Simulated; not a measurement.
Run report: MgTi3S6, single-point calculation

The run: single-point calculation of MgTi3S6 (P-3m1, 10 atoms in the cell). Method and program: DFT PBE, scalar-relativistic, plane waves, PAW, spin-polarised.

The structure derives from a Materials Project entry. Figures and captions count atoms from 1; the log counts them from 0 in places.

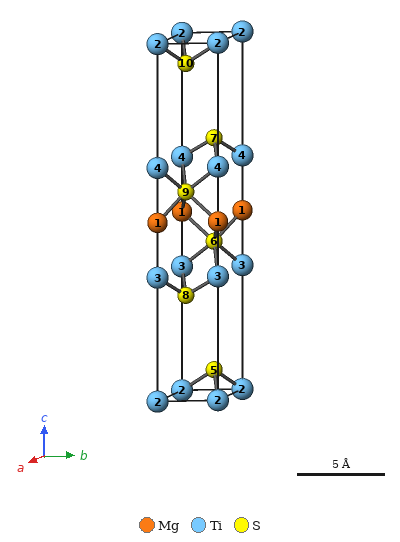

**Figure 1.** The structure (ball-and-stick view of the cell of the calculation, seen slightly off an axis; atoms are numbered from 1 in the order of the input). Near neighbours in the crystal (not all of them lie inside the picture): Mg has 6 S at 2.56 Å; Ti has 6 S at 2.39 to 2.61 Å; S has 3 Ti at 2.39 to 2.45 Å; S has 3 Mg at 2.56 Å and 3 Ti at 2.61 Å.

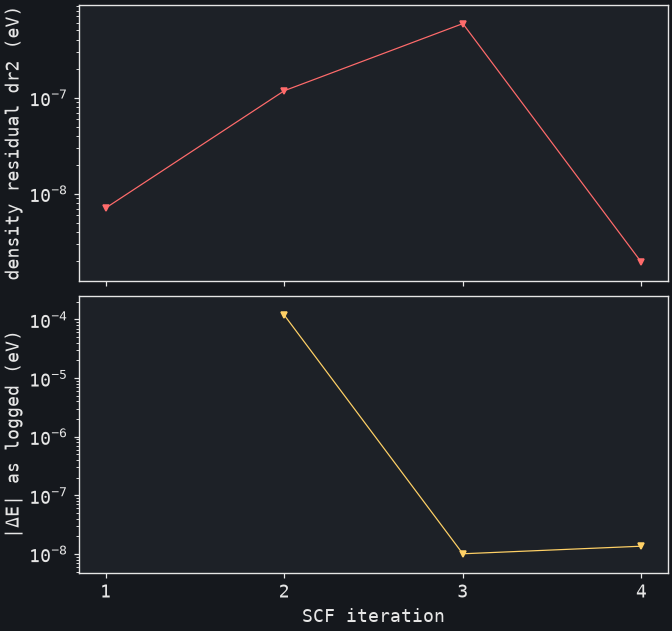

**Figure 2.** Convergence of the self-consistent field: density residual dr2 and size of the energy change against the SCF iteration. The residual falls unevenly and jumps up by a factor of two or more 2 times on the way down.

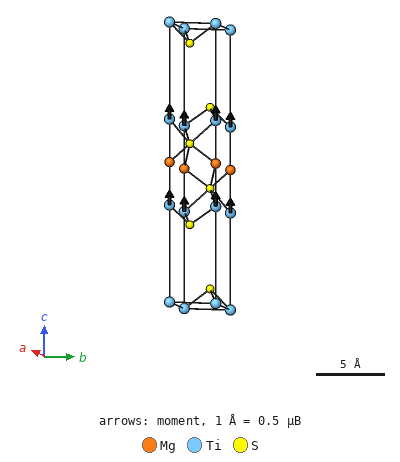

**Figure 3.** Magnetic moments of the sites as black arrows (ball-and-stick view of the cell of the calculation, seen at an oblique angle); small moments hardly show. The run is collinear, so the axis drawn is arbitrary. Site moments: Ti3, Ti4 (0.61 μB). They are counted near the atoms and needn't add up to the moment of the cell. Atoms are counted from 1 in the order of the input.

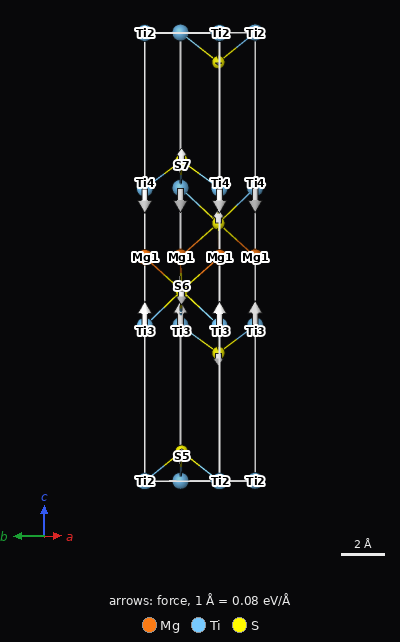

**Figure 4.** Forces on the atoms as white arrows (ball-and-stick view of the cell of the calculation, seen at an oblique angle; atoms are numbered from 1 in the order of the input). The largest act on Ti3, Ti4 (0.10 eV/Å); S6, S9 (0.06 eV/Å); S7, S8 (0.05 eV/Å). The geometry is not a stationary point of this energy.

The input that produced these results follows, with the program's output.

**Input file**
```yaml
crystal:
  lattice:
    - [3.4988576643, 0.0, 0.0]
    - [-1.7494288322, 3.0300996215, 0.0]
    - [0.0, 0.0, 21.0028220015]
  atoms:
    - { symbol: Mg, position: [0.0, 0.0, 0.5], spin: 0.01 }
    - { symbol: Ti, position: [0.0, 0.0, 0.0] }
    - { symbol: Ti, position: [0.0, 0.0, 0.346519], spin: 0.61 }
    - { symbol: Ti, position: [0.0, 0.0, 0.653481], spin: 0.61 }
    - { symbol: S, position: [0.33333333, 0.66666667, 0.06592] }
    - { symbol: S, position: [0.33333333, 0.66666667, 0.425086], spin: 0.01 }
    - { symbol: S, position: [0.33333333, 0.66666667, 0.714498], spin: 0.01 }
    - { symbol: S, position: [0.66666667, 0.33333333, 0.285502], spin: 0.01 }
    - { symbol: S, position: [0.66666667, 0.33333333, 0.574914], spin: 0.01 }
    - { symbol: S, position: [0.66666667, 0.33333333, 0.93408] }
magnetization:
  spin_polarized: true
basis:
  ecutwfc: 420
  fft_grid_basis: typed
kpoints:
  mp_grid: { grid: [9, 9, 2] }
hamiltonian:
  xc: pbe
scf:
  occupations: { method: gaussian, width: 0.05 }
  n_extra_bands: 12
output:
  forces: true
  stress: false
  eigenvalues: true
  bader: false
  write_density: false
  volumetric_format: npy
  populations: true
  band_densities:
    - { e_range: [-0.25, 0.25] }
    - { e_range: [-1.2, 0.0] }
    - { e_range: [0.0, 1.2] }
    - { e_range: [-6.98, -4.64] }
    - { e_range: [-4.64, -2.32] }
    - { e_range: [-15.19, -11.93] }
  dos:
    e_range: [-30, 8]
    de: 0.02
    method: { smearing: { sigma: 0.03, scheme: gaussian } }
    projected: { site_lists: { Mg: [Mg], S: [S], Ti: [Ti] } }
checkpoint:
  read: start.run
  write: ck
  compress: false
  write_wavefunctions: false
  write_every: 100000
```

Launch command:
```bash
dft run input.yaml --threads 2 --pin off --max-ram 4096MiB --backend cpu --events-out ev --progress --plain --runs-dir out
```

**What the program printed**
```
Warning: checkpoint.read: spin seed differs: saved 7517bd9c53eb…, current 92d2f6d3d2c3…; the loaded state replaces the seed-built initial guess (but the starting_ns of a DFT+U solve that opens without the state's occupation matrices), so the run may converge into the producing seed's basin, or, where the symmetry group that follows from this deck's starting moments and starting_ns does not hold the saved magnetisation, lose that magnetisation at its first build. Where atoms have moved since the state was saved, this difference can also decide whether moments are moved with them. A self-consistent run of this deck without the state starts from its starting moments and, under a DFT+U term, its starting_ns
scf.n_extra_bands = 12 over 41 filled bands (N_el = 82.0): the run solves 53 bands
Engine: dft, aarch64-unknown-linux-gnu
Pseudopotentials: kind: paw
Pseudopotential: Mg, paw, valence charge 10, recommended cutoff 420 eV (normal), Mg.paw
Pseudopotential: Ti, paw, valence charge 12, recommended cutoff 420 eV (normal), Ti.paw
Pseudopotential: S, paw, valence charge 6, recommended cutoff 420 eV (normal), S.paw
Functional definition: PBE
  parameter kappa = 0.804
  parameter beta = 0.06672455060314922
  exchange = pbe_x(kappa = kappa, mu = beta*pi^2/3)
  correlation = pbe_c(beta = beta)
Crystal: 10 atoms, lattice volume = 222.670 Å³
Basis set: ecut = 420 eV, 4301 PW (Γ), exchange–correlation on 48×48×288 points (8 copies of the dense FFT grid, shifted against one another)
Bands: 53, of which v1, the nominal top of the filled ones, is band 41 counted from 1 (40 counted from 0)
Symmetry: 12 space group operations
Space group: P-3m1 (ITA 164), of the structure as read, at distance tolerance 6.1e-5 Å
Magnetic group: BNS 164.85 (UNI 1315), of the structure as read, at distance tolerance 6.1e-5 Å
k-points: 24 of 162
Non-local potential: Mg, projectors of the file, l = 0: 3, l = 1: 2, l = 2: 1
Non-local potential: Ti, projectors of the file, l = 0: 3, l = 1: 2, l = 2: 3, l = 3: 1
Non-local potential: S, projectors of the file, l = 0: 2, l = 1: 2, l = 2: 2
PAW form: soft (Blöchl's): semilocal exchange-correlation on the pseudo side does not see the compensation charge
PAW one-centre angular grid: Mg, 110 points (default); XC on 64 Gauss nodes
PAW one-centre angular grid: Ti, 590 points (default); XC on 64 Gauss nodes
PAW one-centre angular grid: S, 110 points (default); XC on 64 Gauss nodes
Initial density: read from a saved state, or passed on in memory by an earlier SCF of this step, an earlier step, the calling program or the single point that the run made first
Stability of the state it starts from, as read at its close in the collinear treatment: not read negative (Ritz values of 1 − χ₀K, real part plus size of imaginary part, from 0.40 to 0.50, by its mixing steps under the symmetry group of the SCF that read it); its run was given moments
Starting moments: Σ|m| = 1.27 μB on 7 of 10 sites; this step starts from the density that it was given
Initial wavefunctions: pseudopotential atomic-orbital guess
Functional: x = pbe(κ = 0.804, μ = 0.2195149727645171), c = pbe(β = 0.06672455060314922)
iter 1 solved again at ethr=1.65e-6 eV; its pass at ethr=3.10e-3 eV (dr2=1.35e-3 eV) is discarded
SCF iter   1: F=—  HF=-14848.229832 eV  |F-HF|=—  |Δ(HF+E_count)|=         —  Δρ=8.62e-7 (↑8.62e-7 ↓8.07e-7)  dr2=7.11e-9  dr2_m=1.89e-10  M=1.798 μB ∫|m|=1.900 μB  β_m=0.30  ethr=1.65e-6  ⟨swp⟩=3.0  Hψ=16856  notcnv=0
eigensolver tolerance schedule: the retry pair's looser diagonalisation over-reported the residual by 190370.81 of it (diagonalisation noise at an unbounded share of the residual, at the tolerance the schedule requests for it); recorded, not acted on — ethr = c·dr2/N_el stays at c = 1.0e-1
preconditioner: auto → none  [metal: Δε(μ)=0.010 eV  Ē_g=7.160 eV  σ=0.050 eV  W_gap=0.12  n_scr=56 (ndim 8)  ℏωp=17.6 eV  f_vac=0.174  D(μ)=4.98/eV (n_scr^D=12)]
SCF iter   2: F=—  HF=-14848.229950 eV  |F-HF|=—  |Δ(HF+E_count)|=   1.19e-4  Δρ=1.51e-6 (↑1.51e-6 ↓1.31e-6)  dr2=1.18e-7  dr2_m=4.11e-10  M=1.798 μB ∫|m|=1.900 μB  β_m=0.30  ethr=8.67e-12  ⟨swp⟩=9.8  Hψ=12988  notcnv=0
SCF iter   3: F=—  HF=-14848.229950 eV  |F-HF|=—  |Δ(HF+E_count)|=   1.01e-8  Δρ=3.08e-6 (↑3.08e-6 ↓2.02e-6)  dr2=5.89e-7  dr2_m=1.51e-9  M=1.798 μB ∫|m|=1.900 μB  β_m=0.17  ethr=8.67e-12  ⟨swp⟩=2.1  Hψ=3303  notcnv=0  recentre
SCF iter   4: F=-14848.229950 eV  HF=-14848.229950 eV  |F-HF|=1.41e-9  |Δ(HF+E_count)|=   1.36e-8  Δρ=3.82e-7 (↑3.82e-7 ↓3.40e-7)  dr2=1.94e-9  dr2_m=8.79e-11  M=1.798 μB ∫|m|=1.900 μB  ethr=8.67e-12  ⟨swp⟩=1.0  Hψ=6010  notcnv=0
SCF 1 converged in 4 iterations: F = -14848.229950 eV  dr2 = 1.94e-9
  greatest PAW one-centre occupation: 1.000 electrons in one spin orbital (limit 2), on the Mg atom at site 0 (counted from 0), in its partial waves of l = 0
NSCF: frozen V_eff on 18 k-points
SCF converged after 4 iterations
Magnetization: 1.7977 μB (41.8989 up, 40.1011 down)
Absolute magnetization: 1.9004 μB (∫|ρ↑−ρ↓|, with the PAW one-centre terms)
Spin contamination: 0.0237 ħ² per cell (⟨S²⟩ above its minimum at these occupations)
Per-site moments (μB) at R_I (Å): [(0.009636074078949241, 1.0562153235457694), (-0.002688010857671783, 1.0102061209090019), (0.6091870460174044, 0.9868139295888777), (0.6091870460174039, 0.9868139295888771), (4.077083697421572e-5, 1.0102061209090019), (0.006617628562049006, 1.0562153235457694), (0.009877803247043668, 0.9868139295888771), (0.009877803247043659, 0.9868139295888777), (0.0066176285620489946, 1.05621532354577), (4.077083697419203e-5, 1.0102061209090019)]
Free energy (F): -14848.229950 eV
Harris-Foulkes:  -14848.229950 eV  (|F-HF|=1.41e-9)
Internal energy: -14848.223730 eV  (E = F + TS)
E sigma→0 (E₀):  -14848.226840 eV
Entropy (-TS):   -0.006220 eV (-0.622 meV/atom)
Fermi energy:    6.432921 eV
--- Per-component energies (eV) ---
  E_band       = -1139.696156
  E_kinetic    = 1535.300083
  E_local      = -11759.215247  (includes V_loc(G=0)·N_el)
  E_nonlocal   = 287.023030
  E_hartree    = 5148.094740
  E_xc         = -907.434072
  E_vxc        = -932.262374  (∫ρ·V_xc dr)
  E_paw        = -7035.037791  (= ΣΔE_a)
  E_vpaw       = -566.732543  (= ΣTr[D̂ρ^β])
  E_aug_tail   = 0.000369  (compensation charges beyond the density's cutoff)
  E_ewald      = -2116.954841
  E_smearing   = -0.006220  (= −TS)
  E_closure    = -0.000000  (closes the sum)
  Σ components = -14848.229950   (vs F -14848.229950, Δ=0.00e0)
--- Forces (eV/Å), atoms counted from 1 ---
  atom   1  Mg     0.00000000    -0.00000000     0.00000000
  atom   2  Ti     0.00000000    -0.00000000     0.00000000
  atom   3  Ti    -0.00000000     0.00000000     0.09596636
  atom   4  Ti     0.00000000    -0.00000000    -0.09596636
  atom   5  S      0.00000000    -0.00000000     0.01285031
  atom   6  S     -0.00000000     0.00000000    -0.05549954
  atom   7  S      0.00000000    -0.00000000     0.05060580
  atom   8  S     -0.00000000     0.00000000    -0.05060580
  atom   9  S      0.00000000    -0.00000000     0.05549954
  atom  10  S     -0.00000000     0.00000000    -0.01285031
  max |Σ_I F_I| component: 3.70e-17 eV/Å
--- Band table (eV; the first three rows and the last of 48) ---
  k-point 0 ↑: bands = ["-70.4812", "-51.6822", "-51.6822", "-51.5329", "-37.2410", "-37.2410", "-37.2213", "-27.9589", "-27.9588", "-27.9064", "-27.9064", "-27.9064", "-27.9064", "-27.7513", "-27.7102", "-27.7102", "-8.7231", "-8.1920", "-7.0819", "-6.8818", "-6.7781", "-5.8201", "-0.4741", "1.0361", "1.9172", "2.8415", "2.8503", "2.8503", "2.9099", "2.9099", "3.3881", "3.3881", "3.8945", "4.5869", "4.5869", "4.7470", "4.7470", "5.0623", "6.1334", "6.1334", "6.1868", "6.1868", "6.1914", "6.1914", "6.6504", "6.6504", "6.7490", "6.7848", "7.4353", "8.9577", "8.9577", "9.0935", "9.0935"]
  k-point 1 ↑: bands = ["-70.4812", "-51.6822", "-51.6822", "-51.5329", "-37.2410", "-37.2410", "-37.2213", "-27.9589", "-27.9588", "-27.9064", "-27.9064", "-27.9064", "-27.9064", "-27.7513", "-27.7102", "-27.7102", "-8.7231", "-8.1920", "-7.0818", "-6.8820", "-6.7779", "-5.8201", "-0.4740", "1.0344", "1.9234", "2.8305", "2.8503", "2.8503", "2.9099", "2.9099", "3.3880", "3.3880", "3.9065", "4.5869", "4.5869", "4.7470", "4.7470", "5.0543", "6.1334", "6.1334", "6.1868", "6.1868", "6.1914", "6.1914", "6.6504", "6.6504", "6.7676", "6.7689", "7.4354", "8.9577", "8.9577", "9.0935", "9.0935"]
  k-point 2 ↑: bands = ["-70.4811", "-51.6812", "-51.6812", "-51.5319", "-37.2421", "-37.2413", "-37.2211", "-27.9568", "-27.9567", "-27.9182", "-27.9182", "-27.9091", "-27.9091", "-27.7491", "-27.7217", "-27.7128", "-8.6005", "-8.0819", "-6.9529", "-6.8055", "-6.7176", "-5.7883", "-0.3745", "1.1464", "2.0586", "2.3605", "2.4505", "2.8507", "2.9340", "3.0670", "3.2608", "3.4397", "3.5762", "3.9350", "4.3122", "4.3199", "4.4819", "5.1772", "5.3269", "5.6260", "6.1983", "6.2174", "6.4012", "6.4304", "6.8321", "6.8866", "6.9820", "7.1305", "7.6273", "8.5900", "8.6439", "8.8773", "9.0318"]
  k-point 23 ↓: bands = ["-70.4770", "-51.5265", "-50.9983", "-50.9983", "-37.2431", "-37.2431", "-37.2164", "-27.7804", "-27.7804", "-27.7342", "-27.3032", "-27.3032", "-27.2945", "-27.2945", "-27.2668", "-27.2667", "-7.1150", "-7.1150", "-5.9994", "-5.9994", "-5.5272", "-5.5272", "0.2015", "0.5642", "0.5642", "0.9273", "1.7310", "1.7310", "2.2368", "2.2368", "2.2603", "2.2603", "2.3564", "2.8184", "2.9180", "3.6495", "3.6495", "3.8013", "4.0048", "4.0048", "7.1779", "7.2115", "7.2115", "7.4436", "7.4509", "7.7126", "7.7126", "7.7660", "7.7660", "8.7786", "8.7786", "9.2868", "9.2868"]
--- Löwdin populations: 10 sites ---
  site symbol       q [e]    m [muB]
     0     Mg      8.5595     0.0117
     1     Ti     11.1630    -0.0037
     2     Ti     11.3025     0.8638
     3     Ti     11.3025     0.8638
     4      S      6.3549     0.0001
     5      S      6.8752    -0.0022
     6      S      6.3044    -0.0029
     7      S      6.3044    -0.0029
     8      S      6.8752    -0.0022
     9      S      6.3549     0.0001
  spilling = 0.007360 (of n_electrons = 82.000000)
--- Band densities, each state counted as filled ---
  window                                       electrons  max residual (eV)  cut levels
  e_range: [-0.25, 0.25]             1.530864 + 0.839506             6.6e-5           0
  e_range: [-1.2, 0]                 2.370370 + 0.543210             3.4e-6           0
  e_range: [0, 1.2]                  5.938272 + 5.345679             5.3e-5           0
  e_range: [-6.98, -4.64]            4.395062 + 4.246914             4.2e-6           0
  e_range: [-4.64, -2.32]          11.370370 + 11.370370             3.5e-6           0
  e_range: [-15.19, -11.93]          6.000000 + 6.000000             1.0e-6           0
```

**Results in brief**

| quantity | value |
| --- | --- |
| outcome | converged |
| space group (tolerance 0.01 Å) | P-3m1 (164) |
| electrons treated | 82 |
| free energy | −14848.2300 eV |
| Fermi energy | 6.433 eV |
| gap on the k-point mesh | none (metallic) |
| net moment of the cell | 1.80 μB |
| integrated absolute moment | 1.90 μB |
| largest force (length of the vector) | 0.096 eV/Å |
| hardware | 2 threads of Arm Neoverse V1, 24 GiB of memory available, shared host |
| wall time | 29 s (CPU time 58 s) |
| peak memory | 0.76 GiB |

The program warns: the state was not tested for a lower one.
